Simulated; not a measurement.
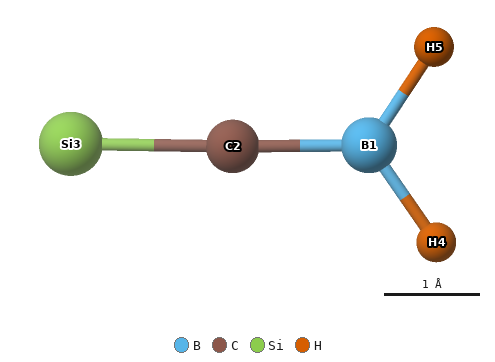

Figure 1. The structure as given in the input (ball-and-stick view, seen on its broad side; atoms are numbered from 1 in the order of the input). Bond lengths as drawn: B–C 1.44 Å, B–H 1.24 Å and C–Si 1.71 Å.

Molecular dynamics of CH₂BSi (charge −1)

- system: CH₂BSi, charge −1, SMILES BC#[Si-]
- method: RKS PBE0-D4/def2-SVPD

Figures and captions count atoms from 1; the log counts them from 0 in places.

Output:
```
Functional definition: PBE0
  name "PBE0"
  cite "Adamo & Barone, J. Chem. Phys. 110, 6158 (1999) doi:10.1063/1.478522"
  cite "Perdew, Burke & Ernzerhof, Phys. Rev. Lett. 77, 3865 (1996) doi:10.1103/PhysRevLett.77.3865"
  parent pbe
  parameter a = 0.25
  parameter kappa = 0.804
  parameter beta = 0.06672455060314922
  exchange = (1 - a)*pbe_x(kappa = kappa, mu = beta*pi^2/3) + a*exact_x
  correlation = pbe_c(beta = beta)
701 factors; their error is unknown
mean field evaluation 1: about -9609.8409 eV, gradient 2.8e1 eV
mean field evaluation 2: about -9590.4221 eV, gradient 7.5e1 eV
mean field evaluation 4: about -9612.3764 eV, gradient 1.7e0 eV
mean field evaluation 8: about -9612.3892 eV, gradient 5.9e-2 eV
mean field evaluation 16: about -9612.4535 eV, gradient 5.7e-5 eV
mean field -9612.45351228 eV, -353.2511510211 hartree, gradient 5.7e-5 eV, S^2 0.000000; 0 other end points of the search recorded, 0 dependent functions left out
the calculation of the forces begins
reference -9612.45354198 eV, -353.2511521126 hartree; 14, 14 occupied and 66, 66 virtual orbitals, 701 factors
md step     0: t =     0.00 fs  T =   240.0 K  F+E_penalty+E_count = -9612.54758021 eV  E_kin = 0.155112 eV  (27 SCF iters)
these checks for a lower state are left out or cut short: starts, cluster_reference, orbital_swaps, neighbouring_geometries, increment
701 factors; their error is unknown
mean field -9612.44747056 eV, -353.2509289923 hartree, gradient 1.1e-5 eV, S^2 0.000000; 0 other end points of the search recorded, 0 dependent functions left out
the calculation of the forces begins
reference -9612.44750023 eV, -353.2509300824 hartree; 14, 14 occupied and 66, 66 virtual orbitals, 701 factors
md step     1: t =     0.75 fs  T =   188.0 K  F+E_penalty+E_count = -9612.54155587 eV  E_kin = 0.121520 eV  (31 SCF iters, 3 dispersion substeps)
[... from here on the SCF iterations and repeated set-up lines of each step are left out, up to the last step ...]
md step     2: t =     1.50 fs  T =   169.9 K  F+E_penalty+E_count = -9612.53467984 eV  E_kin = 0.109826 eV  (32 SCF iters, 3 dispersion substeps)
md step     3: t =     2.25 fs  T =   153.4 K  F+E_penalty+E_count = -9612.52885372 eV  E_kin = 0.099159 eV  (32 SCF iters, 3 dispersion substeps)
md step     4: t =     3.00 fs  T =   128.2 K  F+E_penalty+E_count = -9612.52491864 eV  E_kin = 0.082874 eV  (33 SCF iters, 3 dispersion substeps)
md step     5: t =     3.75 fs  T =   124.8 K  F+E_penalty+E_count = -9612.52571938 eV  E_kin = 0.080662 eV  (33 SCF iters, 3 dispersion substeps)
md step     6: t =     4.50 fs  T =   170.3 K  F+E_penalty+E_count = -9612.53401676 eV  E_kin = 0.110048 eV  (33 SCF iters, 3 dispersion substeps)
md step     7: t =     5.25 fs  T =   198.4 K  F+E_penalty+E_count = -9612.54567482 eV  E_kin = 0.128230 eV  (34 SCF iters, 3 dispersion substeps)
md step     8: t =     6.00 fs  T =   215.8 K  F+E_penalty+E_count = -9612.55388833 eV  E_kin = 0.139450 eV  (33 SCF iters, 3 dispersion substeps)
md step     9: t =     6.75 fs  T =   233.4 K  F+E_penalty+E_count = -9612.55442237 eV  E_kin = 0.150876 eV  (32 SCF iters, 3 dispersion substeps)
md step    10: t =     7.50 fs  T =   214.6 K  F+E_penalty+E_count = -9612.54549329 eV  E_kin = 0.138682 eV  (32 SCF iters, 3 dispersion substeps)
md step    11: t =     8.25 fs  T =   185.0 K  F+E_penalty+E_count = -9612.53125650 eV  E_kin = 0.119556 eV  (33 SCF iters, 3 dispersion substeps)
md step    12: t =     9.00 fs  T =   155.0 K  F+E_penalty+E_count = -9612.51743653 eV  E_kin = 0.100206 eV  (32 SCF iters, 3 dispersion substeps)
md step    13: t =     9.75 fs  T =   138.0 K  F+E_penalty+E_count = -9612.50773173 eV  E_kin = 0.089192 eV  (32 SCF iters, 3 dispersion substeps)
md step    14: t =    10.50 fs  T =   126.5 K  F+E_penalty+E_count = -9612.50158384 eV  E_kin = 0.081775 eV  (31 SCF iters, 3 dispersion substeps)
md step    15: t =    11.25 fs  T =   124.9 K  F+E_penalty+E_count = -9612.49822069 eV  E_kin = 0.080692 eV  (31 SCF iters, 3 dispersion substeps)
md step    16: t =    12.00 fs  T =   125.2 K  F+E_penalty+E_count = -9612.49672231 eV  E_kin = 0.080899 eV  (28 SCF iters, 3 dispersion substeps)
md step    17: t =    12.75 fs  T =   151.9 K  F+E_penalty+E_count = -9612.49875363 eV  E_kin = 0.098148 eV  (31 SCF iters, 3 dispersion substeps)
md step    18: t =    13.50 fs  T =   169.1 K  F+E_penalty+E_count = -9612.50322590 eV  E_kin = 0.109273 eV  (31 SCF iters, 3 dispersion substeps)
md step    19: t =    14.25 fs  T =   158.4 K  F+E_penalty+E_count = -9612.50756417 eV  E_kin = 0.102353 eV  (31 SCF iters, 3 dispersion substeps)
md step    20: t =    15.00 fs  T =   164.7 K  F+E_penalty+E_count = -9612.51087311 eV  E_kin = 0.106428 eV  (31 SCF iters, 3 dispersion substeps)
md step    21: t =    15.75 fs  T =   160.9 K  F+E_penalty+E_count = -9612.51289249 eV  E_kin = 0.104001 eV  (31 SCF iters, 3 dispersion substeps)
md step    22: t =    16.50 fs  T =   143.7 K  F+E_penalty+E_count = -9612.51713020 eV  E_kin = 0.092874 eV  (31 SCF iters, 3 dispersion substeps)
md step    23: t =    17.25 fs  T =   148.8 K  F+E_penalty+E_count = -9612.52614722 eV  E_kin = 0.096183 eV  (31 SCF iters, 3 dispersion substeps)
md step    24: t =    18.00 fs  T =   184.2 K  F+E_penalty+E_count = -9612.53914463 eV  E_kin = 0.119042 eV  (31 SCF iters, 3 dispersion substeps)
md step    25: t =    18.75 fs  T =   217.5 K  F+E_penalty+E_count = -9612.55123655 eV  E_kin = 0.140575 eV  (31 SCF iters, 3 dispersion substeps)
md step    26: t =    19.50 fs  T =   219.8 K  F+E_penalty+E_count = -9612.55593235 eV  E_kin = 0.142051 eV  (31 SCF iters, 3 dispersion substeps)
md step    27: t =    20.25 fs  T =   204.0 K  F+E_penalty+E_count = -9612.55125213 eV  E_kin = 0.131864 eV  (31 SCF iters, 3 dispersion substeps)
md step    28: t =    21.00 fs  T =   190.5 K  F+E_penalty+E_count = -9612.54053593 eV  E_kin = 0.123099 eV  (31 SCF iters, 3 dispersion substeps)
md step    29: t =    21.75 fs  T =   172.7 K  F+E_penalty+E_count = -9612.52838273 eV  E_kin = 0.111617 eV  (31 SCF iters, 3 dispersion substeps)
md step    30: t =    22.50 fs  T =   143.5 K  F+E_penalty+E_count = -9612.52082002 eV  E_kin = 0.092764 eV  (32 SCF iters, 3 dispersion substeps)
md step    31: t =    23.25 fs  T =   133.3 K  F+E_penalty+E_count = -9612.51826594 eV  E_kin = 0.086153 eV  (32 SCF iters, 3 dispersion substeps)
md step    32: t =    24.00 fs  T =   122.5 K  F+E_penalty+E_count = -9612.51877085 eV  E_kin = 0.079183 eV  (32 SCF iters, 3 dispersion substeps)
md step    33: t =    24.75 fs  T =   138.5 K  F+E_penalty+E_count = -9612.52266371 eV  E_kin = 0.089523 eV  (32 SCF iters, 3 dispersion substeps)
md step    34: t =    25.50 fs  T =   155.0 K  F+E_penalty+E_count = -9612.52619190 eV  E_kin = 0.100201 eV  (29 SCF iters, 3 dispersion substeps)
md step    35: t =    26.25 fs  T =   175.9 K  F+E_penalty+E_count = -9612.52641766 eV  E_kin = 0.113666 eV  (32 SCF iters, 3 dispersion substeps)
md step    36: t =    27.00 fs  T =   164.8 K  F+E_penalty+E_count = -9612.52248473 eV  E_kin = 0.106494 eV  (32 SCF iters, 3 dispersion substeps)
md step    37: t =    27.75 fs  T =   160.1 K  F+E_penalty+E_count = -9612.51490359 eV  E_kin = 0.103454 eV  (32 SCF iters, 3 dispersion substeps)
md step    38: t =    28.50 fs  T =   161.3 K  F+E_penalty+E_count = -9612.50547698 eV  E_kin = 0.104247 eV  (32 SCF iters, 3 dispersion substeps)
md step    39: t =    29.25 fs  T =   140.3 K  F+E_penalty+E_count = -9612.49553848 eV  E_kin = 0.090659 eV  (31 SCF iters, 3 dispersion substeps)
these checks for a lower state are left out or cut short: starts, cluster_reference, orbital_swaps, neighbouring_geometries, increment
701 factors; their error is unknown
mean field -9612.39566705 eV, -353.2490252484 hartree, gradient 1.2e-5 eV, S^2 0.000000; 0 other end points of the search recorded, 0 dependent functions left out
the calculation of the forces begins
reference -9612.39569764 eV, -353.2490263726 hartree; 14, 14 occupied and 66, 66 virtual orbitals, 701 factors
701 factors; their error is unknown
mean field -9612.39566705 eV, -353.2490252484 hartree, gradient 1.2e-5 eV, S^2 0.000000; 1 other end points of the search recorded, 0 dependent functions left out
the calculation of the forces begins
reference -9612.39569764 eV, -353.2490263726 hartree; 14, 14 occupied and 66, 66 virtual orbitals, 701 factors
md step    40: t =    30.00 fs  T =   141.5 K  F+E_penalty+E_count = -9612.49010933 eV  E_kin = 0.091431 eV  (29 SCF iters, 3 dispersion substeps)
```

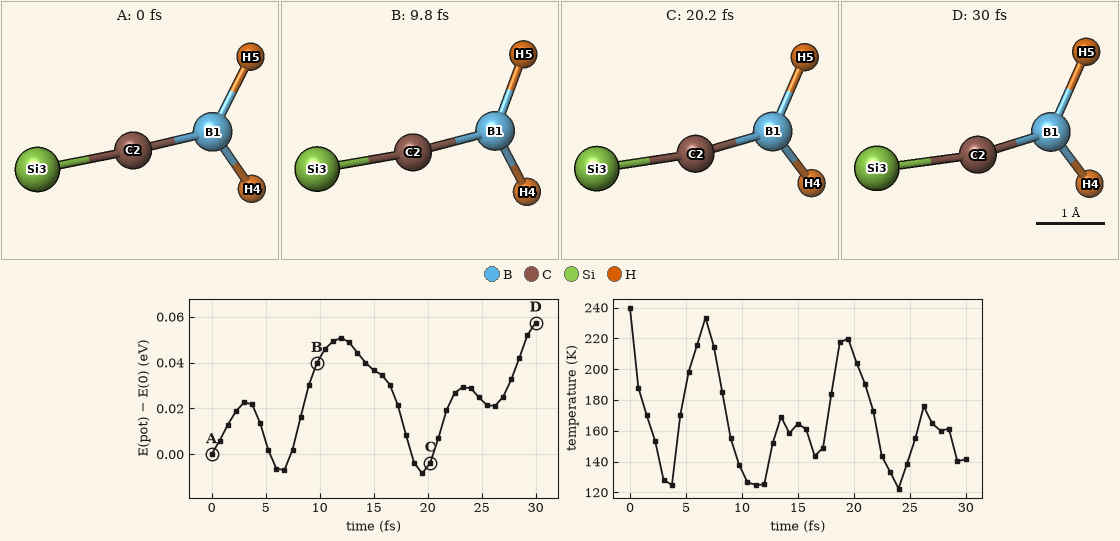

Figure 2. Frames of the molecular dynamics (ball-and-stick, seen at a tilt) above the curves, on which the letters mark them. The trajectory kept here has 41 frames over 30 fs. The temperature starts at 240 K, ranges from 123 to 240 K and averages 164 K over the second half. The potential energy ends 0.057 eV above its first value. After an unweighted best fit of the last frame on the first, the root-mean-square displacement is 0.08 Å, and C2 has moved furthest (0.15 Å).

```
Total energy: -9612.49013993 eV, -353.2524970624 hartree
Atom 0 at     0.391165    -0.341528    -0.410456 Å, force     1.174700     0.676206     1.390773 eV/Å
Atom 1 at    -0.599217     0.335588     0.455342 Å, force    -0.172144     0.410571    -0.253637 eV/Å
Atom 2 at    -1.692080     1.432857     1.128289 Å, force     0.315525    -0.418977    -0.157851 eV/Å
Atom 3 at     0.167246    -1.230912    -1.161120 Å, force    -0.310853    -0.574645    -0.721628 eV/Å
Atom 4 at     1.653712    -0.100771    -0.258061 Å, force    -1.007227    -0.093155    -0.257658 eV/Å
Dipole moment:    -0.188014     0.148680     0.075526 e Å
```

Trajectory as extended XYZ (Å, eV, eV/Å), 18 of the 41 frames kept, from step=0 to step=40:
```
5
Properties=species:S:1:pos:R:3:forces:R:3 step=0 time_fs=0.0 energy=-9612.54758 temperature=240.0
B     0.4518   -0.3573   -0.2752    1.0664  -0.8453  -0.6561
C    -0.5777    0.4293    0.3504   -1.5957   1.3295   0.9961
Si   -1.7755    1.4046    1.0800    0.8392  -0.7124  -0.5215
H     0.2415   -1.4134   -0.8964   -0.0666   0.1915   0.1260
H     1.6599   -0.0633   -0.2588   -0.2433   0.0368   0.0554
5
Properties=species:S:1:pos:R:3:forces:R:3 step=2 time_fs=1.5 energy=-9612.53468 temperature=169.9
B     0.4476   -0.3635   -0.2821    1.2842  -0.0866  -0.3293
C    -0.5793    0.4204    0.3523   -1.6488   1.4451   1.0993
Si   -1.7728    1.4083    1.0820    0.9158  -0.8011  -0.5740
H     0.2183   -1.3752   -0.8957   -0.1087  -0.4720  -0.2484
H     1.6625   -0.0454   -0.2735   -0.4425  -0.0855   0.0524
5
Properties=species:S:1:pos:R:3:forces:R:3 step=5 time_fs=3.8 energy=-9612.52572 temperature=124.8
B     0.4476   -0.3727   -0.2927    0.7439   0.9361   0.2718
C    -0.5875    0.4162    0.3603   -1.0810   1.0599   0.8213
Si   -1.7689    1.4120    1.0865    0.7898  -0.7213  -0.5017
H     0.1845   -1.3396   -0.9040   -0.1641  -1.1234  -0.6369
H     1.6459   -0.0282   -0.2929   -0.2886  -0.1513   0.0454
5
Properties=species:S:1:pos:R:3:forces:R:3 step=7 time_fs=5.2 energy=-9612.54567 temperature=198.4
B     0.4486   -0.3772   -0.2996   -0.0606   0.9489   0.3331
C    -0.5943    0.4155    0.3672   -0.5973   0.6717   0.5338
Si   -1.7647    1.4146    1.0895    0.6243  -0.5915  -0.3998
H     0.1622   -1.3418   -0.9228   -0.0674  -0.9213  -0.5002
H     1.6206   -0.0197   -0.3068    0.1009  -0.1078   0.0330
5
Properties=species:S:1:pos:R:3:forces:R:3 step=9 time_fs=6.8 energy=-9612.55442 temperature=233.4
B     0.4510   -0.3811   -0.3058   -1.0896   0.6014   0.1949
C    -0.6014    0.4160    0.3758   -0.0553   0.2147   0.1910
Si   -1.7601    1.4176    1.0932    0.4246  -0.4256  -0.2742
H     0.1359   -1.3584   -0.9534    0.1542  -0.3490  -0.1185
H     1.5953   -0.0120   -0.3170    0.5661  -0.0414   0.0067
5
Properties=species:S:1:pos:R:3:forces:R:3 step=12 time_fs=9.0 energy=-9612.51744 temperature=155.0
B     0.4533   -0.3848   -0.3146   -1.9657   0.2644  -0.0083
C    -0.6097    0.4179    0.3900    0.6610  -0.4192  -0.2944
Si   -1.7531    1.4218    1.0998    0.1332  -0.1728  -0.0875
H     0.1063   -1.3836   -1.0071    0.4641   0.4161   0.4211
H     1.5841    0.0039   -0.3255    0.7074  -0.0884  -0.0309
5
Properties=species:S:1:pos:R:3:forces:R:3 step=14 time_fs=10.5 energy=-9612.50158 temperature=126.5
B     0.4505   -0.3871   -0.3199   -1.7321   0.4284   0.0149
C    -0.6146    0.4182    0.3993    1.0222  -0.7375  -0.5590
Si   -1.7493    1.4247    1.1033   -0.0385  -0.0225   0.0222
H     0.1003   -1.3893   -1.0312    0.5317   0.6058   0.5637
H     1.6014    0.0137   -0.3260    0.2167  -0.2742  -0.0419
5
Properties=species:S:1:pos:R:3:forces:R:3 step=16 time_fs=12.0 energy=-9612.49672 temperature=125.2
B     0.4462   -0.3891   -0.3257   -1.2782   0.7653   0.1875
C    -0.6189    0.4164    0.4080    1.2781  -0.9485  -0.7595
Si   -1.7457    1.4275    1.1065   -0.1605   0.0829   0.0993
H     0.1076   -1.3809   -1.0434    0.4715   0.5288   0.5133
H     1.6249    0.0163   -0.3253   -0.3109  -0.4285  -0.0406
5
Properties=species:S:1:pos:R:3:forces:R:3 step=19 time_fs=14.2 energy=-9612.50756 temperature=158.4
B     0.4373   -0.3906   -0.3350   -0.6190   1.4538   0.7089
C    -0.6215    0.4097    0.4192    1.3752  -1.0214  -0.8846
Si   -1.7392    1.4318    1.1111   -0.2139   0.1255   0.1344
H     0.1397   -1.3419   -1.0451    0.1446  -0.1117   0.0493
H     1.6442    0.0027   -0.3272   -0.6869  -0.4462  -0.0080
5
Properties=species:S:1:pos:R:3:forces:R:3 step=21 time_fs=15.8 energy=-9612.51289 temperature=160.9
B     0.4310   -0.3879   -0.3417   -0.3416   1.7997   1.0630
C    -0.6201    0.4029    0.4237    1.1910  -0.8732  -0.8174
Si   -1.7352    1.4336    1.1145   -0.1300   0.0461   0.0851
H     0.1683   -1.3139   -1.0458   -0.1249  -0.6488  -0.3591
H     1.6382   -0.0127   -0.3303   -0.5945  -0.3238   0.0284
5
Properties=species:S:1:pos:R:3:forces:R:3 step=24 time_fs=18.0 energy=-9612.53915 temperature=184.2
B     0.4200   -0.3789   -0.3477   -0.3842   1.3887   0.9578
C    -0.6157    0.3914    0.4286    0.6841  -0.4733  -0.5597
Si   -1.7295    1.4368    1.1175    0.0584  -0.1314  -0.0246
H     0.1966   -1.2999   -1.0622   -0.3189  -0.7596  -0.4643
H     1.6061   -0.0421   -0.3366   -0.0395  -0.0244   0.0908
5
Properties=species:S:1:pos:R:3:forces:R:3 step=26 time_fs=19.5 energy=-9612.55593 temperature=219.8
B     0.4124   -0.3682   -0.3502   -0.5784   0.4668   0.3900
C    -0.6104    0.3835    0.4316    0.2253  -0.1116  -0.2977
Si   -1.7251    1.4377    1.1198    0.2007  -0.2657  -0.1059
H     0.2067   -1.3089   -1.0887   -0.3181  -0.2882  -0.1183
H     1.5814   -0.0644   -0.3431    0.4705   0.1988   0.1319
5
Properties=species:S:1:pos:R:3:forces:R:3 step=28 time_fs=21.0 energy=-9612.54054 temperature=190.5
B     0.4055   -0.3569   -0.3553   -0.6591  -0.4148  -0.1709
C    -0.6037    0.3763    0.4334   -0.2388   0.2481  -0.0337
Si   -1.7207    1.4377    1.1213    0.3367  -0.3930  -0.1817
H     0.2105   -1.3220   -1.1194   -0.2927   0.2133   0.2414
H     1.5645   -0.0835   -0.3452    0.8539   0.3464   0.1449
5
Properties=species:S:1:pos:R:3:forces:R:3 step=31 time_fs=23.2 energy=-9612.51827 temperature=133.3
B     0.3970   -0.3444   -0.3662   -0.1365  -1.0679  -0.5815
C    -0.5974    0.3647    0.4360   -0.6897   0.6305   0.2219
Si   -1.7133    1.4370    1.1227    0.4552  -0.5128  -0.2476
H     0.2103   -1.3278   -1.1556   -0.2715   0.6094   0.4818
H     1.5727   -0.1063   -0.3339    0.6425   0.3407   0.1255
5
Properties=species:S:1:pos:R:3:forces:R:3 step=33 time_fs=24.8 energy=-9612.52266 temperature=138.5
B     0.3926   -0.3398   -0.3747    0.4136  -1.0791  -0.5165
C    -0.5957    0.3571    0.4392   -0.7908   0.7460   0.2668
Si   -1.7083    1.4361    1.1235    0.4736  -0.5394  -0.2564
H     0.2083   -1.3191   -1.1650   -0.2764   0.6082   0.4251
H     1.5923   -0.1146   -0.3213    0.1800   0.2644   0.0810
5
Properties=species:S:1:pos:R:3:forces:R:3 step=35 time_fs=26.2 energy=-9612.52642 temperature=175.9
B     0.3893   -0.3377   -0.3850    0.9668  -0.8209  -0.1891
C    -0.5945    0.3505    0.4443   -0.7446   0.7446   0.1972
Si   -1.7034    1.4354    1.1246    0.4584  -0.5326  -0.2436
H     0.2024   -1.3034   -1.1671   -0.2682   0.4687   0.2506
H     1.6207   -0.1141   -0.3024   -0.4125   0.1402  -0.0152
5
Properties=species:S:1:pos:R:3:forces:R:3 step=38 time_fs=28.5 energy=-9612.50548 temperature=161.3
B     0.3884   -0.3396   -0.4015    1.3367   0.0484   0.7372
C    -0.5969    0.3407    0.4513   -0.4369   0.5752  -0.0595
Si   -1.6967    1.4339    1.1270    0.3905  -0.4833  -0.2027
H     0.1876   -1.2633   -1.1617   -0.2851  -0.1083  -0.2949
H     1.6546   -0.1044   -0.2737   -1.0052  -0.0320  -0.1801
5
Properties=species:S:1:pos:R:3:forces:R:3 step=40 time_fs=30.0 energy=-9612.49011 temperature=141.5
B     0.3912   -0.3415   -0.4105    1.1747   0.6762   1.3908
C    -0.5992    0.3356    0.4553   -0.1721   0.4106  -0.2536
Si   -1.6921    1.4329    1.1283    0.3155  -0.4190  -0.1579
H     0.1672   -1.2309   -1.1611   -0.3109  -0.5746  -0.7216
H     1.6537   -0.1008   -0.2581   -1.0072  -0.0932  -0.2577
```

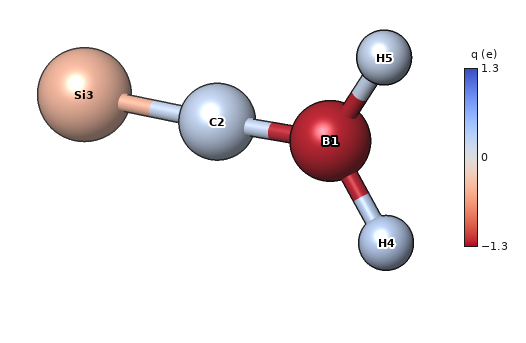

Figure 3. Mulliken charges, as the colour of each atom (ball-and-stick view, seen at a tilt; atoms are numbered from 1 in the order of the input). By element: B −1.23, C +0.24, Si −0.50 and H +0.19 to +0.29 e.

This output came from the following input.

Input:
```yaml
crystal:
  periodic: [false, false, false]
  atoms:
    - {symbol: B, position_ang: [0.451800, -0.357300, -0.275180]}
    - {symbol: C, position_ang: [-0.577670, 0.429310, 0.350420]}
    - {symbol: Si, position_ang: [-1.775520, 1.404640, 1.079960]}
    - {symbol: H, position_ang: [0.241550, -1.413380, -0.896370]}
    - {symbol: H, position_ang: [1.659850, -0.063270, -0.258820]}
basis:
  gaussian: {orbitals: def2-SVPD}
total_charge: -1
hamiltonian: {xc: pbe0, dispersion: d4}
md: {n_steps: 40, timestep: 0.75, temperature: 300, ensemble: nvt_langevin, seed: 83, friction: 0.01, initial_velocities: maxwell_boltzmann}
```

Command:
```bash
dft run in.yaml --threads 1 --pin off --events-out ev --progress --plain --max-ram 4352MiB
```

Summary:

```tsv
quantity	value
outcome	finished
mean temperature over the second half	164 K
trajectory	40 steps, 30 fs
ensemble	nvt_langevin
temperature in the input	300 K
time step	0.75 fs
potential energy (last step)	−9612.4901 eV
mean-field energy (last step)	−9612.3957 eV
dispersion energy (last step)	−0.0944 eV
SCF solution under orbital rotations (last step)	stable
largest force (length of the vector) (last step)	1.942 eV/Å
hardware	1 CPU thread, shared host
wall time	64 s
peak memory	0.17 GiB
```

Remarks:

So short a trajectory is not equilibrated. The logged temperature at the start can lie below the typed one, since it is counted over all degrees of freedom. The mean temperature stays far from the 300 K of the thermostat over the second half: the run isn't equilibrated.
